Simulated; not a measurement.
# Magnetic order in a calculation of CrWN₂

CrWN₂ in the trigonal space group R3m. Collinear spins, PBEsol+U. Red arrows stand for moments up, blue ones for moments down; the arrows' direction in space is only a way to draw them. Other atoms are drawn small. Thin lines mark a cell that repeats in the calculation.

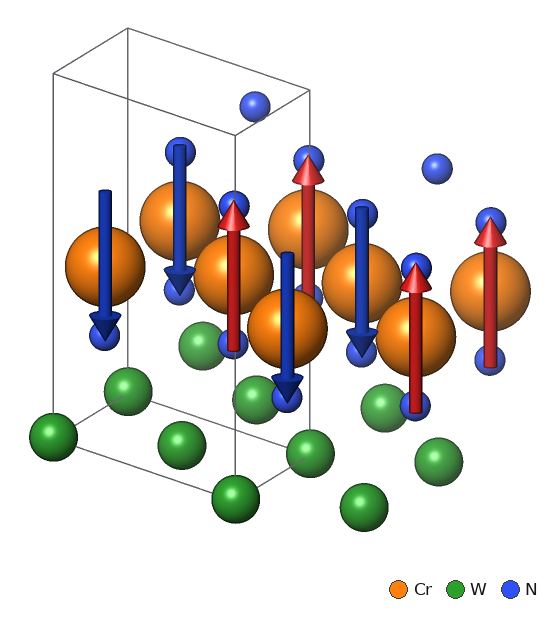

The Cr atoms carry 2.85 μB each, as the program attributes them to the atoms. Counted once each, as many moments point up as down, so the order is antiferromagnetic; the picture shows some atoms more than once. Seen from any one Cr atom, of the 6 Cr at 2.86 Å, 2 are parallel and 4 antiparallel; of the 6 Cr at 4.95 Å, 2 are parallel and 4 antiparallel; of the 6 Cr at 5.58 Å, 4 are parallel and 2 antiparallel. Whether this order is the lowest in energy takes runs of other orders to tell.

Cost of the run (SCF, PBEsol+U, spin-polarised, CrWN2, 8 atoms, k-mesh 12×12×6, cutoff 420 eV): 73 s of wall time on 4 threads of Arm Neoverse V2, shared host.
